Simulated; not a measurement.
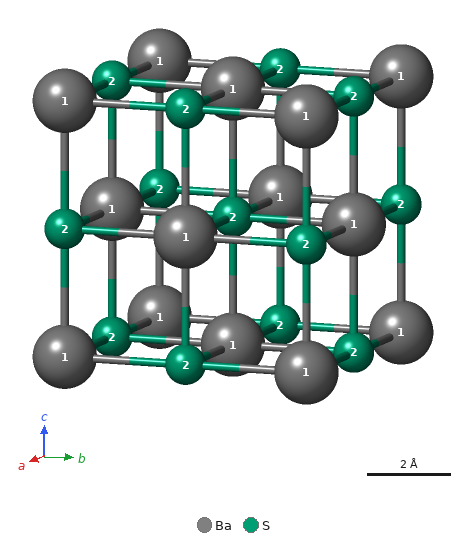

**Figure 1.** The structure (ball-and-stick view of the cell 4 times as large as that of the calculation, set on its symmetry axes, seen slightly off an axis; atoms are numbered from 1 in the order of the input). Near neighbours in the crystal (not all of them lie inside the picture): Ba has 6 S at 3.14 Å; S has 6 Ba at 3.14 Å.

Run report: BaS, single-point calculation

- system: BaS (Fm-3m, 2 atoms in the cell)
- method: DFT PBEsol, scalar-relativistic, plane waves, PAW, no spin polarisation

The structure derives from an entry of the Crystallography Open Database. It belongs to a series of runs on one base structure; here: volume × 0.98, shape and atoms relaxed. Figures and captions count atoms from 1; the log counts them from 0 in places.

**Input**
```yaml
crystal:
  lattice:
    - [0.0, 3.1445142329, 3.1445142329]
    - [3.1445142329, 0.0, 3.1445142329]
    - [3.1445142329, 3.1445142329, 0.0]
  atoms:
    - { symbol: Ba, position: [0.0, 0.0, 0.0] }
    - { symbol: S, position: [0.5, 0.5, 0.5] }
basis:
  ecutwfc: 420
kpoints:
  mp_grid: { grid: [8, 8, 8] }
hamiltonian:
  xc: pbesol
scf:
  occupations: { method: fixed }
output:
  forces: true
  stress: true
  eigenvalues: true
```

Run on 1 thread of Arm Neoverse N1, 90 GiB of memory available, shared host.

Run as:
```bash
dft run input.yaml --threads 1 --pin off --max-ram 1228MiB --backend cpu --events-out ev --progress --plain --runs-dir out
```

**What the program printed**
```
Engine: dft, aarch64-unknown-linux-gnu
Pseudopotentials: kind: paw
Pseudopotential: Ba, paw, valence charge 10, recommended cutoff 420 eV (normal), Ba.paw
Pseudopotential: S, paw, valence charge 6, recommended cutoff 420 eV (normal), S.paw
Functional definition: PBEsol
  exchange = pbesol_x
  correlation = pbesol_c
Crystal: 2 atoms, lattice volume = 62.186 Å³
Basis set: ecut = 420 eV, 1243 PW (Γ), exchange–correlation on 60×60×60 points (8 copies of the dense FFT grid, shifted against one another)
Bands: 12, of which v1, the nominal top of the filled ones, is band 8 counted from 1 (7 counted from 0)
Symmetry: 48 space group operations
Space group: Fm-3m (ITA 225), of the structure as read, at distance tolerance 4.0e-5 Å
k-points: 29 of 512
Non-local potential: Ba, projectors of the file, l = 0: 3, l = 1: 2, l = 2: 2, l = 3: 2
Non-local potential: S, projectors of the file, l = 0: 2, l = 1: 2, l = 2: 2
PAW form: soft (Blöchl's): semilocal exchange-correlation on the pseudo side does not see the compensation charge
PAW frozen core: Ba, regenerated for the run's functional, and the local potential with it (the file was generated under x = pbe(κ = 0.804, μ = 0.2195149727645171), c = pbe(β = 0.06672455060314922))
PAW frozen core: S, regenerated for the run's functional, and the local potential with it (the file was generated under x = pbe(κ = 0.804, μ = 0.2195149727645171), c = pbe(β = 0.06672455060314922))
PAW one-centre angular grid: Ba, 194 points (default); XC on 64 Gauss nodes
PAW one-centre angular grid: S, 110 points (default); XC on 64 Gauss nodes
Initial density: superposition of atomic densities (neutral atoms: chi_scale 0, normalization atom), corrected by the library's trained network
Initial wavefunctions: pseudopotential atomic-orbital guess
Functional: x = pbesol(κ = 0.804, μ = 0.12345679012345678), c = pbesol(β = 0.046)
SCF iter   1: F=—  HF=-6751.802876 eV  |F-HF|=—  |Δ(HF+E_count)|=         —  Δρ=4.70e-3  dr2=2.99e-2  ethr=1.77e-3  ⟨swp⟩=5.8  Hψ=2105  notcnv=0  defer=43
preconditioner: auto → none  [insulator: Δε(μ)=1.871 eV  Ē_g=11.902 eV  n_scr=14 (ndim 8)  ℏωp=17.6 eV  f_vac=0.000  ε∞_Penn≈3.2]
SCF iter   2: F=—  HF=-6751.795223 eV  |F-HF|=—  |Δ(HF+E_count)|=   7.65e-3  Δρ=1.92e-3  dr2=3.28e-3  ethr=1.87e-4  ⟨swp⟩=2.9  Hψ=792  notcnv=0  defer=54
SCF iter   3: F=—  HF=-6751.794216 eV  |F-HF|=—  |Δ(HF+E_count)|=   1.01e-3  Δρ=5.92e-4  dr2=1.77e-4  ethr=2.05e-5  ⟨swp⟩=2.8  Hψ=554  notcnv=0  defer=55
SCF iter   4: F=—  HF=-6751.794233 eV  |F-HF|=—  |Δ(HF+E_count)|=   1.70e-5  Δρ=5.84e-5  dr2=1.20e-6  ethr=1.11e-6  ⟨swp⟩=2.0  Hψ=563  notcnv=0  defer=50
SCF iter   5: F=—  HF=-6751.794218 eV  |F-HF|=—  |Δ(HF+E_count)|=   1.41e-5  Δρ=1.91e-5  dr2=3.33e-7  ethr=7.52e-9  ⟨swp⟩=2.0  Hψ=571  notcnv=0  defer=10
SCF iter   6: F=-6751.794218 eV  HF=-6751.794218 eV  |F-HF|=3.93e-9  |Δ(HF+E_count)|=   1.42e-7  Δρ=2.91e-6  dr2=7.97e-9  ethr=6.25e-10  ⟨swp⟩=7.8  Hψ=2427  notcnv=0
SCF 1 converged in 6 iterations: F = -6751.794218 eV  dr2 = 7.97e-9
  greatest PAW one-centre occupation: 0.955 electrons in one spin orbital (limit 2), on the Ba atom at site 0 (counted from 0), in its partial waves of l = 0
SCF converged after 6 iterations
Free energy (F): -6751.794218 eV
Harris-Foulkes:  -6751.794218 eV  (|F-HF|=3.93e-9)
Internal energy: -6751.794218 eV  (E = F + TS)
E sigma→0 (E₀):  -6751.794218 eV
Fermi energy:    6.126229 eV
--- Per-component energies (eV) ---
  E_band       = -44.506812
  E_kinetic    = 277.168992
  E_local      = -384.978484  (includes V_loc(G=0)·N_el)
  E_nonlocal   = 86.847299
  E_hartree    = 121.671386
  E_xc         = -264.476585
  E_vxc        = -224.905073  (∫ρ·V_xc dr)
  E_paw        = -5724.689904  (= ΣΔE_a)
  E_vpaw       = -41.984100  (= ΣTr[D̂ρ^β])
  E_aug_tail   = 0.000000  (compensation charges beyond the density's cutoff)
  E_ewald      = -863.550304
  E_core_change = 0.213382  (= ΣΔE_core)
  E_smearing   = -0.000000  (= −TS)
  E_closure    = 0.000000  (closes the sum)
  Σ components = -6751.794218   (vs F -6751.794218, Δ=0.00e0)
--- Forces (eV/Å), atoms counted from 1 ---
  atom   1  Ba    -0.00000000    -0.00000000     0.00000000
  atom   2  S      0.00000000     0.00000000     0.00000000
  max |Σ_I F_I| component: 3.25e-30 eV/Å
--- Stress (GPa, compression-positive) ---
        0.989975       0.000000       0.000000
        0.000000       0.989975       0.000000
       -0.000000      -0.000000       0.989975
  P = ⅓ Tr σ = 0.9900 GPa (9.900 kbar)
--- Band table (eV; the first three rows and the last of 29) ---
  k-point 0: bands = ["-19.6288", "-4.6681", "-4.6681", "-4.6681", "-4.2196", "6.1262", "6.1262", "6.1262", "9.8636", "10.0147", "10.0147", "10.0147"]
  k-point 1: bands = ["-19.6204", "-5.1089", "-4.6747", "-4.6747", "-3.7669", "5.7035", "5.9106", "5.9106", "9.9868", "10.2489", "10.2489", "10.4816"]
  k-point 2: bands = ["-19.5999", "-5.6170", "-4.6906", "-4.6906", "-3.2281", "4.9381", "5.4835", "5.4835", "10.1711", "10.9090", "10.9090", "11.7292"]
  k-point 28: bands = ["-19.5531", "-5.3865", "-5.0887", "-5.0887", "-3.4094", "4.9754", "5.7235", "5.7235", "10.3601", "10.3601", "12.6835", "13.1824"]
```

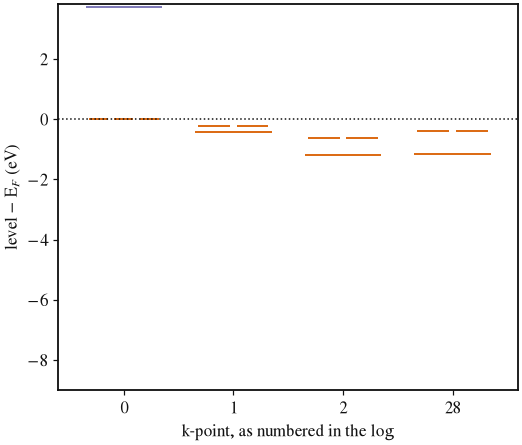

**Figure 2.** Kohn–Sham levels near the Fermi level (dotted) at the few k-points that the log prints; levels within 0.02 eV of each other stand side by side. Among these points the highest filled and lowest empty levels are 3.74 eV apart; the gap on the full mesh, 2.00 eV, has an edge at a point that isn't printed.

**Results in brief**

| quantity | value |
| --- | --- |
| outcome | converged |
| space group (tolerance 0.01 Å) | Fm-3m (225) |
| electrons treated | 16 |
| free energy | −6751.7942 eV |
| Fermi energy | 6.126 eV |
| gap on the k-point mesh | 2.00 eV |
| pressure | 0.99 GPa |
| largest force (length of the vector) | under 0.001 eV/Å |
| wall time | 3.3 s |
| peak memory | 0.31 GiB |
